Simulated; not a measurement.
# GaLiH2 (triplet): PBE, BLYP, r2SCAN, B97M-V, PBE0, B3LYP, wB97M-V, B2PLYP over vertical spin and charge gaps, def2-QZVPP

Aim: run GaLiH2 (triplet) with these functionals over vertical spin and charge gaps, and hold them against the top wave-function level at the same points.

Program: an electronic-structure code, Gaussian basis. Level of theory: def2-QZVPP, all electrons in the functionals, frozen cores in the correlation of double hybrids and RPA. These are calculated values, not measurements.

The runs, in order: PBE, BLYP, r2SCAN, B97M-V, PBE0, B3LYP, wB97M-V, B2PLYP, at charge 0, triplet; charge 0, singlet; charge 0, quintet; charge 1, doublet; charge 1, quartet (not every functional at every point).

10 further runs of the same task are left out: 2 that didn't finish, 8 set aside as unsound or not needed.

## (1) The geometry

The geometry is a PBE0/def2-TZVP stationary point (not a proven minimum). No spin-orbit coupling is included. The filled d shell of Ga may be among the frozen orbitals whatever the setting's name suggests; the logs give the count.

4 atoms, charge 0, spin multiplicity 3.

Atoms are counted from 1 here; the program's logs count them from 0.

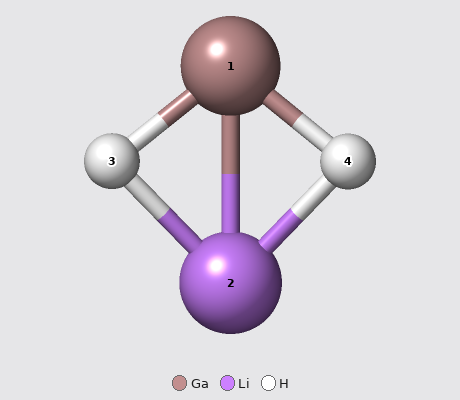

The geometry (gallium pink, lithium purple, hydrogen white); atoms are numbered from 1 in the order of the file.

No dispersion term is added; B97M-V, wB97M-V hold VV10 nonlocal correlation. B3LYP takes the VWN-RPA correlation.

The geometry shown and the zero of energy belong to the point charge 0, triplet. The yardstick, RCCSD(T), and other wave-function levels (R restricted, U unrestricted, valence and pair active spaces) come from earlier runs.

## (2) PBE, charge 0, triplet

Input file in.yaml:

```yaml
crystal:
  periodic: [false, false, false]
  atoms:
    - {symbol: Ga, position_ang: [-0.000932, 0.000000, 0.232544]}
    - {symbol: Li, position_ang: [-0.057897, -0.000001, -2.107496]}
    - {symbol: H, position_ang: [0.231589, -1.272323, -0.786532]}
    - {symbol: H, position_ang: [0.231589, 1.272322, -0.786533]}
basis:
  gaussian: {orbitals: "def2-QZVPP.json"}
magnetization: {spin_polarized: true, initial_magnetization: 2}
hamiltonian: {xc: {name: PBE}}
output: {orbitals: {seedname: orbitals}}
```

Run with:

```console
$ dft run in.yaml --threads 1 --pin off --events-out ev --progress --plain --max-ram 2393MiB
```

The log of the run:

```text
Functional definition: PBE
  name "PBE"
  cite "Perdew, Burke & Ernzerhof, Phys. Rev. Lett. 77, 3865 (1996) doi:10.1103/PhysRevLett.77.3865"
  parent pbe
  parameter kappa = 0.804
  parameter beta = 0.06672455060314922
  exchange = pbe_x(kappa = kappa, mu = beta*pi^2/3)
  correlation = pbe_c(beta = beta)
808 factors; their error is unknown
mean field evaluation 1: about -52603.6443 eV, gradient 2.5e1 eV
mean field evaluation 2: about -52603.0073 eV, gradient 3.6e1 eV
mean field evaluation 4: about -52605.8945 eV, gradient 1.7e0 eV
mean field evaluation 8: about -52605.9025 eV, gradient 2.6e-2 eV
mean field evaluation 16: about -52605.8831 eV, gradient 9.6e-6 eV
mean field -52605.88313538 eV, -1933.2305476770 hartree, gradient 9.7e-6 eV, S^2 2.002293; 1 other end points of the search recorded, 0 dependent functions left out
reference -52605.88319397 eV, -1933.2305498302 hartree; 19, 17 occupied and 165, 167 virtual orbitals, 808 factors
Total energy: -52605.88319397 eV, -1933.2305498302 hartree
```

Run time: 9 s. Hardware: 1 thread of Arm Neoverse V1, shared host.

From the report: ⟨S²⟩ of the determinant 2.002 (pure triplet: 2.00).

## (3) PBE, charge 0, singlet

Edit in.yaml of step 2 so:

```diff
@@ -9,3 +9,3 @@
   gaussian: {orbitals: "def2-QZVPP.json"}
-magnetization: {spin_polarized: true, initial_magnetization: 2}
+magnetization: {spin_polarized: true, initial_magnetization: 0}
 hamiltonian: {xc: {name: PBE}}
```

Launched as before.

The log of the run:

```text
Functional definition: PBE
  name "PBE"
  cite "Perdew, Burke & Ernzerhof, Phys. Rev. Lett. 77, 3865 (1996) doi:10.1103/PhysRevLett.77.3865"
  parent pbe
  parameter kappa = 0.804
  parameter beta = 0.06672455060314922
  exchange = pbe_x(kappa = kappa, mu = beta*pi^2/3)
  correlation = pbe_c(beta = beta)
808 factors; their error is unknown
mean field evaluation 1: about -52604.7820 eV, gradient 2.2e1 eV
mean field evaluation 2: about -52605.1188 eV, gradient 2.8e1 eV
mean field evaluation 4: about -52606.7047 eV, gradient 1.0e0 eV
mean field evaluation 8: about -52606.7087 eV, gradient 2.9e-2 eV
mean field evaluation 16: about -52606.6888 eV, gradient 3.3e-5 eV
mean field evaluation 32: about -52606.6888 eV, gradient 1.3e-4 eV
mean field -52606.68882593 eV, -1933.2601562584 hartree, gradient 8.6e-6 eV, S^2 0.000000; 3 other end points of the search recorded, 0 dependent functions left out
reference -52606.68887279 eV, -1933.2601579806 hartree; 18, 18 occupied and 166, 166 virtual orbitals, 808 factors
Total energy: -52606.68887279 eV, -1933.2601579806 hartree
```

It took 18 s on 1 thread of Arm Neoverse V1, shared host; peak memory 0.38 GiB.

From the report: ⟨S²⟩ of the determinant 0.000 (pure singlet: 0.00).

From charge 0, triplet: -77.7 kJ/mol.

## (4) PBE, charge 1, doublet

Edit in.yaml of step 3 so:

```diff
@@ -9,3 +9,4 @@
   gaussian: {orbitals: "def2-QZVPP.json"}
-magnetization: {spin_polarized: true, initial_magnetization: 0}
+total_charge: 1
+magnetization: {spin_polarized: true, initial_magnetization: 1}
 hamiltonian: {xc: {name: PBE}}
```

Same command.

The log of the run:

```text
Functional definition: PBE
  name "PBE"
  cite "Perdew, Burke & Ernzerhof, Phys. Rev. Lett. 77, 3865 (1996) doi:10.1103/PhysRevLett.77.3865"
  parent pbe
  parameter kappa = 0.804
  parameter beta = 0.06672455060314922
  exchange = pbe_x(kappa = kappa, mu = beta*pi^2/3)
  correlation = pbe_c(beta = beta)
808 factors; their error is unknown
mean field evaluation 1: about -52597.6053 eV, gradient 2.3e1 eV
mean field evaluation 2: about -52597.7385 eV, gradient 2.7e1 eV
mean field evaluation 4: about -52600.0699 eV, gradient 1.9e0 eV
mean field evaluation 8: about -52600.0594 eV, gradient 1.8e-2 eV
mean field evaluation 16: about -52600.0594 eV, gradient 2.8e-5 eV
mean field -52600.05935754 eV, -1933.0165277889 hartree, gradient 2.8e-5 eV, S^2 0.751555; 0 other end points of the search recorded, 0 dependent functions left out
reference -52600.05940312 eV, -1933.0165294639 hartree; 18, 17 occupied and 166, 167 virtual orbitals, 808 factors
Total energy: -52600.05940312 eV, -1933.0165294639 hartree
```

Wall time 5.5 s (1 thread of Arm Neoverse V1, shared host).

From the report: ⟨S²⟩ of the determinant 0.752 (pure doublet: 0.75).

From charge 0, triplet: +561.9 kJ/mol.

## (5) BLYP, charge 0, triplet

Edit in.yaml of step 4 so:

```diff
@@ -9,5 +9,3 @@
   gaussian: {orbitals: "def2-QZVPP.json"}
-total_charge: 1
-magnetization: {spin_polarized: true, initial_magnetization: 1}
-hamiltonian: {xc: {name: PBE}}
-output: {orbitals: {seedname: orbitals}}
+magnetization: {spin_polarized: true, initial_magnetization: 2}
+hamiltonian: {xc: {name: BLYP}}
```

The command is unchanged.

The log of the run:

```text
Functional definition: BLYP
  name "BLYP"
  cite "Becke, Phys. Rev. A 38, 3098 (1988) doi:10.1103/PhysRevA.38.3098"
  cite "Lee, Yang & Parr, Phys. Rev. B 37, 785 (1988) doi:10.1103/PhysRevB.37.785"
  parameter beta = 0.0042
  parameter a = 0.04918
  parameter b = 0.132
  parameter c = 0.2533
  parameter d = 0.349
  exchange = b88_x(beta = beta)
  correlation = lyp_c(a = a, b = b, c = c, d = d)
808 factors; their error is unknown
mean field evaluation 1: about -52613.8522 eV, gradient 2.7e1 eV
mean field evaluation 2: about -52613.0517 eV, gradient 3.8e1 eV
mean field evaluation 4: about -52616.3004 eV, gradient 1.8e0 eV
mean field evaluation 8: about -52616.3147 eV, gradient 2.5e-2 eV
mean field evaluation 16: about -52616.2951 eV, gradient 3.1e-5 eV
mean field evaluation 32: about -52615.4330 eV, gradient 2.1e0 eV
mean field -52616.29505728 eV, -1933.6131787493 hartree, gradient 3.1e-5 eV, S^2 2.001331; 3 other end points of the search recorded, 0 dependent functions left out
reference -52616.29535313 eV, -1933.6131896217 hartree; 19, 17 occupied and 165, 167 virtual orbitals, 808 factors
Total energy: -52616.29535313 eV, -1933.6131896217 hartree
```

Wall time 12 s (1 thread of Arm Neoverse V1, shared host).

From the report: ⟨S²⟩ of the determinant 2.001 (pure triplet: 2.00).

## (6) BLYP, charge 0, singlet

Edit in.yaml of step 5 so:

```diff
@@ -9,3 +9,3 @@
   gaussian: {orbitals: "def2-QZVPP.json"}
-magnetization: {spin_polarized: true, initial_magnetization: 2}
+magnetization: {spin_polarized: true, initial_magnetization: 0}
 hamiltonian: {xc: {name: BLYP}}
```

Launched as before.

The log of the run:

```text
Functional definition: BLYP
  name "BLYP"
  cite "Becke, Phys. Rev. A 38, 3098 (1988) doi:10.1103/PhysRevA.38.3098"
  cite "Lee, Yang & Parr, Phys. Rev. B 37, 785 (1988) doi:10.1103/PhysRevB.37.785"
  parameter beta = 0.0042
  parameter a = 0.04918
  parameter b = 0.132
  parameter c = 0.2533
  parameter d = 0.349
  exchange = b88_x(beta = beta)
  correlation = lyp_c(a = a, b = b, c = c, d = d)
808 factors; their error is unknown
mean field evaluation 1: about -52615.1345 eV, gradient 2.4e1 eV
mean field evaluation 2: about -52615.1045 eV, gradient 3.0e1 eV
mean field evaluation 4: about -52617.3379 eV, gradient 1.2e0 eV
mean field evaluation 8: about -52617.3453 eV, gradient 2.0e-2 eV
mean field evaluation 16: about -52617.3251 eV, gradient 3.6e-5 eV
mean field evaluation 32: about -52617.3251 eV, gradient 6.7e-6 eV
mean field -52617.32513889 eV, -1933.6510335504 hartree, gradient 1.2e-5 eV, S^2 0.000000; 3 other end points of the search recorded, 0 dependent functions left out
reference -52617.32543126 eV, -1933.6510442947 hartree; 18, 18 occupied and 166, 166 virtual orbitals, 808 factors
Total energy: -52617.32543126 eV, -1933.6510442947 hartree
```

It took 16 s on 1 thread of Arm Neoverse V1, shared host; peak memory 0.26 GiB.

From the report: ⟨S²⟩ of the determinant 0.000 (pure singlet: 0.00).

From charge 0, triplet: -99.4 kJ/mol.

## (7) BLYP, charge 1, doublet

Edit in.yaml of step 6 so:

```diff
@@ -9,3 +9,4 @@
   gaussian: {orbitals: "def2-QZVPP.json"}
-magnetization: {spin_polarized: true, initial_magnetization: 0}
+total_charge: 1
+magnetization: {spin_polarized: true, initial_magnetization: 1}
 hamiltonian: {xc: {name: BLYP}}
```

Launched as before.

The log of the run:

```text
Functional definition: BLYP
  name "BLYP"
  cite "Becke, Phys. Rev. A 38, 3098 (1988) doi:10.1103/PhysRevA.38.3098"
  cite "Lee, Yang & Parr, Phys. Rev. B 37, 785 (1988) doi:10.1103/PhysRevB.37.785"
  parameter beta = 0.0042
  parameter a = 0.04918
  parameter b = 0.132
  parameter c = 0.2533
  parameter d = 0.349
  exchange = b88_x(beta = beta)
  correlation = lyp_c(a = a, b = b, c = c, d = d)
808 factors; their error is unknown
mean field evaluation 1: about -52607.9939 eV, gradient 2.5e1 eV
mean field evaluation 2: about -52607.9018 eV, gradient 3.0e1 eV
mean field evaluation 4: about -52610.6923 eV, gradient 2.0e0 eV
mean field evaluation 8: about -52610.6821 eV, gradient 2.1e-2 eV
mean field evaluation 16: about -52610.6821 eV, gradient 2.8e-5 eV
mean field -52610.68211892 eV, -1933.4069070693 hartree, gradient 2.8e-5 eV, S^2 0.751359; 0 other end points of the search recorded, 0 dependent functions left out
reference -52610.68241337 eV, -1933.4069178901 hartree; 18, 17 occupied and 166, 167 virtual orbitals, 808 factors
Total energy: -52610.68241337 eV, -1933.4069178901 hartree
```

Wall time 6.5 s (1 thread of Arm Neoverse V1, shared host).

From the report: ⟨S²⟩ of the determinant 0.751 (pure doublet: 0.75).

From charge 0, triplet: +541.6 kJ/mol.

## (8) r2SCAN, charge 0, triplet

Edit in.yaml of step 7 so:

```diff
@@ -9,4 +9,3 @@
   gaussian: {orbitals: "def2-QZVPP.json"}
-total_charge: 1
-magnetization: {spin_polarized: true, initial_magnetization: 1}
-hamiltonian: {xc: {name: BLYP}}
+magnetization: {spin_polarized: true, initial_magnetization: 2}
+hamiltonian: {xc: {name: r2SCAN}}
```

Same command.

The log of the run:

```text
Functional definition: r2SCAN
  name "r2SCAN"
  cite "Furness, Kaplan, Ning, Perdew & Sun, J. Phys. Chem. Lett. 11, 8208 (2020) doi:10.1021/acs.jpclett.0c02405"
  cite "Furness, Kaplan, Ning, Perdew & Sun, J. Phys. Chem. Lett. 11, 9248 (2020) doi:10.1021/acs.jpclett.0c03077"
  parent r2scan
  parameter k0 = 0.174
  parameter k1 = 0.065
  parameter a1 = 4.9479
  exchange = r2scan_x(k0 = k0, k1 = k1, a1 = a1)
  correlation = r2scan_c
808 factors; their error is unknown
mean field evaluation 1: about -52612.5878 eV, gradient 2.0e1 eV
mean field evaluation 2: about -52612.8875 eV, gradient 2.4e1 eV
mean field evaluation 4: about -52614.2410 eV, gradient 1.3e0 eV
mean field evaluation 8: about -52614.2425 eV, gradient 2.5e-2 eV
mean field evaluation 16: about -52614.2232 eV, gradient 8.4e-5 eV
mean field -52614.22319824 eV, -1933.5370393341 hartree, gradient 8.4e-5 eV, S^2 2.005175; 0 other end points of the search recorded, 0 dependent functions left out
reference -52614.22322553 eV, -1933.5370403369 hartree; 19, 17 occupied and 165, 167 virtual orbitals, 808 factors
Total energy: -52614.22322553 eV, -1933.5370403369 hartree
```

Run time: 13 s. Hardware: 1 thread of Arm Neoverse V1, shared host; peak memory 0.25 GiB.

From the report: ⟨S²⟩ of the determinant 2.005 (pure triplet: 2.00).

## (9) r2SCAN, charge 0, singlet

Edit in.yaml of step 8 so:

```diff
@@ -9,3 +9,3 @@
   gaussian: {orbitals: "def2-QZVPP.json"}
-magnetization: {spin_polarized: true, initial_magnetization: 2}
+magnetization: {spin_polarized: true, initial_magnetization: 0}
 hamiltonian: {xc: {name: r2SCAN}}
```

Launched as before.

The log of the run, shortened:

```text
Functional definition: r2SCAN
  name "r2SCAN"
  cite "Furness, Kaplan, Ning, Perdew & Sun, J. Phys. Chem. Lett. 11, 8208 (2020) doi:10.1021/acs.jpclett.0c02405"
  cite "Furness, Kaplan, Ning, Perdew & Sun, J. Phys. Chem. Lett. 11, 9248 (2020) doi:10.1021/acs.jpclett.0c03077"
  parent r2scan
[...]
808 factors; their error is unknown
[...]
mean field -52614.79816786 eV, -1933.5581690777 hartree, gradient 1.6e-5 eV, S^2 0.163703; 7 other end points of the search recorded, 0 dependent functions left out
reference -52614.79819565 eV, -1933.5581700991 hartree; 18, 18 occupied and 166, 166 virtual orbitals, 808 factors
Total energy: -52614.79819565 eV, -1933.5581700991 hartree
```

Wall time 58 s (1 thread of Arm Neoverse V1, shared host); peak memory 0.43 GiB.

From the report: ⟨S²⟩ of the determinant 0.164 (pure singlet: 0.00).

From charge 0, triplet: -55.5 kJ/mol.

## (10) r2SCAN, charge 1, doublet

Edit in.yaml of step 9 so:

```diff
@@ -9,3 +9,4 @@
   gaussian: {orbitals: "def2-QZVPP.json"}
-magnetization: {spin_polarized: true, initial_magnetization: 0}
+total_charge: 1
+magnetization: {spin_polarized: true, initial_magnetization: 1}
 hamiltonian: {xc: {name: r2SCAN}}
```

Same command.

The log of the run:

```text
Functional definition: r2SCAN
  name "r2SCAN"
  cite "Furness, Kaplan, Ning, Perdew & Sun, J. Phys. Chem. Lett. 11, 8208 (2020) doi:10.1021/acs.jpclett.0c02405"
  cite "Furness, Kaplan, Ning, Perdew & Sun, J. Phys. Chem. Lett. 11, 9248 (2020) doi:10.1021/acs.jpclett.0c03077"
  parent r2scan
  parameter k0 = 0.174
  parameter k1 = 0.065
  parameter a1 = 4.9479
  exchange = r2scan_x(k0 = k0, k1 = k1, a1 = a1)
  correlation = r2scan_c
808 factors; their error is unknown
mean field evaluation 1: about -52606.5434 eV, gradient 1.9e1 eV
mean field evaluation 2: about -52607.3255 eV, gradient 1.8e1 eV
mean field evaluation 4: about -52608.3405 eV, gradient 1.6e0 eV
mean field evaluation 8: about -52608.3430 eV, gradient 5.1e-2 eV
mean field evaluation 16: about -52608.3238 eV, gradient 2.8e-5 eV
mean field -52608.32379801 eV, -1933.3202403744 hartree, gradient 2.9e-5 eV, S^2 0.753733; 0 other end points of the search recorded, 0 dependent functions left out
reference -52608.32381522 eV, -1933.3202410067 hartree; 18, 17 occupied and 166, 167 virtual orbitals, 808 factors
Total energy: -52608.32381522 eV, -1933.3202410067 hartree
```

It took 13 s on 1 thread of Arm Neoverse V1, shared host; peak memory 0.26 GiB.

From the report: ⟨S²⟩ of the determinant 0.754 (pure doublet: 0.75).

From charge 0, triplet: +569.2 kJ/mol.

## (11) B97M-V, charge 0, triplet

Edit in.yaml of step 10 so:

```diff
@@ -9,4 +9,3 @@
   gaussian: {orbitals: "def2-QZVPP.json"}
-total_charge: 1
-magnetization: {spin_polarized: true, initial_magnetization: 1}
-hamiltonian: {xc: {name: r2SCAN}}
+magnetization: {spin_polarized: true, initial_magnetization: 2}
+hamiltonian: {xc: {name: B97M-V}}
```

Launched as before.

The log of the run, shortened:

```text
Functional definition: B97M-V
  name "B97M-V"
  cite "Mardirossian & Head-Gordon, J. Chem. Phys. 142, 074111 (2015) doi:10.1063/1.4907719"
  cite "Becke, J. Chem. Phys. 107, 8554 (1997) doi:10.1063/1.475007"
  cite "Vydrov & Van Voorhis, J. Chem. Phys. 133, 244103 (2010) doi:10.1063/1.3521275"
  # Of w^i u^j: cxij and so on, Table III.
[...]
  gx(w, u) = cx00 + cx01*u + cx02*u^2 + (cx10 + cx11*u)*w
  gss(w, u) = css00 + css02*u^2 + css10*w + (css32*w^3 + css42*w^4)*u^2
  gos(w, u) = cos00 + cos01*u + cos03*u^3 + cos10*w + cos32*w^3*u^2
[...]
      + integral(e_c_pw_mod_opposite_spin*gos(b97_w_opposite, b97_u_opposite)) + vv10(b, c)
808 factors; their error is unknown
[...]
mean field -52605.11531535 eV, -1933.2023308113 hartree, gradient 6.3e-5 eV, S^2 2.002188; 1 other end points of the search recorded, 0 dependent functions left out
reference -52605.11540186 eV, -1933.2023339905 hartree; 19, 17 occupied and 165, 167 virtual orbitals, 808 factors
Total energy: -52605.11540186 eV, -1933.2023339905 hartree
```

Run time: 29 s. Hardware: 1 thread of Arm Neoverse V1, shared host; peak memory 0.34 GiB.

From the report: ⟨S²⟩ of the determinant 2.002 (pure triplet: 2.00).

## (12) B97M-V, charge 0, singlet

Edit in.yaml of step 11 so:

```diff
@@ -9,3 +9,3 @@
   gaussian: {orbitals: "def2-QZVPP.json"}
-magnetization: {spin_polarized: true, initial_magnetization: 2}
+magnetization: {spin_polarized: true, initial_magnetization: 0}
 hamiltonian: {xc: {name: B97M-V}}
```

Launched as before.

The log of the run, shortened:

```text
Functional definition: B97M-V
  name "B97M-V"
  cite "Mardirossian & Head-Gordon, J. Chem. Phys. 142, 074111 (2015) doi:10.1063/1.4907719"
  cite "Becke, J. Chem. Phys. 107, 8554 (1997) doi:10.1063/1.475007"
  cite "Vydrov & Van Voorhis, J. Chem. Phys. 133, 244103 (2010) doi:10.1063/1.3521275"
  # Of w^i u^j: cxij and so on, Table III.
[...]
  gx(w, u) = cx00 + cx01*u + cx02*u^2 + (cx10 + cx11*u)*w
  gss(w, u) = css00 + css02*u^2 + css10*w + (css32*w^3 + css42*w^4)*u^2
  gos(w, u) = cos00 + cos01*u + cos03*u^3 + cos10*w + cos32*w^3*u^2
[...]
      + integral(e_c_pw_mod_opposite_spin*gos(b97_w_opposite, b97_u_opposite)) + vv10(b, c)
808 factors; their error is unknown
[...]
mean field -52606.10614281 eV, -1933.2387430487 hartree, gradient 2.0e-5 eV, S^2 0.000000; 3 other end points of the search recorded, 0 dependent functions left out
reference -52606.10621167 eV, -1933.2387455796 hartree; 18, 18 occupied and 166, 166 virtual orbitals, 808 factors
Total energy: -52606.10621167 eV, -1933.2387455796 hartree
```

Run time: 45 s. Hardware: 1 thread of Arm Neoverse V1, shared host; peak memory 0.48 GiB.

From the report: ⟨S²⟩ of the determinant 0.000 (pure singlet: 0.00).

From charge 0, triplet: -95.6 kJ/mol.

## (13) B97M-V, charge 1, doublet

Edit in.yaml of step 12 so:

```diff
@@ -9,3 +9,4 @@
   gaussian: {orbitals: "def2-QZVPP.json"}
-magnetization: {spin_polarized: true, initial_magnetization: 0}
+total_charge: 1
+magnetization: {spin_polarized: true, initial_magnetization: 1}
 hamiltonian: {xc: {name: B97M-V}}
```

Same command.

The log of the run, shortened:

```text
Functional definition: B97M-V
  name "B97M-V"
  cite "Mardirossian & Head-Gordon, J. Chem. Phys. 142, 074111 (2015) doi:10.1063/1.4907719"
  cite "Becke, J. Chem. Phys. 107, 8554 (1997) doi:10.1063/1.475007"
  cite "Vydrov & Van Voorhis, J. Chem. Phys. 133, 244103 (2010) doi:10.1063/1.3521275"
  # Of w^i u^j: cxij and so on, Table III.
[...]
  gx(w, u) = cx00 + cx01*u + cx02*u^2 + (cx10 + cx11*u)*w
  gss(w, u) = css00 + css02*u^2 + css10*w + (css32*w^3 + css42*w^4)*u^2
  gos(w, u) = cos00 + cos01*u + cos03*u^3 + cos10*w + cos32*w^3*u^2
[...]
      + integral(e_c_pw_mod_opposite_spin*gos(b97_w_opposite, b97_u_opposite)) + vv10(b, c)
808 factors; their error is unknown
[...]
mean field -52599.44958648 eV, -1932.9941191158 hartree, gradient 4.3e-5 eV, S^2 0.751264; 0 other end points of the search recorded, 0 dependent functions left out
reference -52599.44965144 eV, -1932.9941215029 hartree; 18, 17 occupied and 166, 167 virtual orbitals, 808 factors
Total energy: -52599.44965144 eV, -1932.9941215029 hartree
```

Run time: 20 s. Hardware: 1 thread of Arm Neoverse V1, shared host; peak memory 0.34 GiB.

From the report: ⟨S²⟩ of the determinant 0.751 (pure doublet: 0.75).

From charge 0, triplet: +546.7 kJ/mol.

## (14) PBE0, charge 0, triplet

Edit in.yaml of step 13 so:

```diff
@@ -9,4 +9,4 @@
   gaussian: {orbitals: "def2-QZVPP.json"}
-total_charge: 1
-magnetization: {spin_polarized: true, initial_magnetization: 1}
-hamiltonian: {xc: {name: B97M-V}}
+magnetization: {spin_polarized: true, initial_magnetization: 2}
+hamiltonian: {xc: {name: PBE0}}
+output: {orbitals: {seedname: orbitals}}
```

Same command.

The log of the run:

```text
Functional definition: PBE0
  name "PBE0"
  cite "Adamo & Barone, J. Chem. Phys. 110, 6158 (1999) doi:10.1063/1.478522"
  cite "Perdew, Burke & Ernzerhof, Phys. Rev. Lett. 77, 3865 (1996) doi:10.1103/PhysRevLett.77.3865"
  parent pbe
  parameter a = 0.25
  parameter kappa = 0.804
  parameter beta = 0.06672455060314922
  exchange = (1 - a)*pbe_x(kappa = kappa, mu = beta*pi^2/3) + a*exact_x
  correlation = pbe_c(beta = beta)
875 factors; their error is unknown
mean field evaluation 1: about -52605.7275 eV, gradient 1.7e1 eV
mean field evaluation 2: about -52606.3470 eV, gradient 1.7e1 eV
mean field evaluation 4: about -52606.9404 eV, gradient 9.4e-1 eV
mean field evaluation 8: about -52607.0813 eV, gradient 3.6e-1 eV
mean field evaluation 16: about -52607.0814 eV, gradient 2.8e-5 eV
mean field -52607.08138710 eV, -1933.2745826153 hartree, gradient 2.8e-5 eV, S^2 2.002968; 2 other end points of the search recorded, 0 dependent functions left out
reference -52607.08143089 eV, -1933.2745842246 hartree; 19, 17 occupied and 165, 167 virtual orbitals, 875 factors
Total energy: -52607.08143089 eV, -1933.2745842246 hartree
```

It took 9.5 s on 1 thread of Arm Neoverse V1, shared host; peak memory 0.38 GiB.

From the report: ⟨S²⟩ of the determinant 2.003 (pure triplet: 2.00).

(Continued in part 2 of 2.)
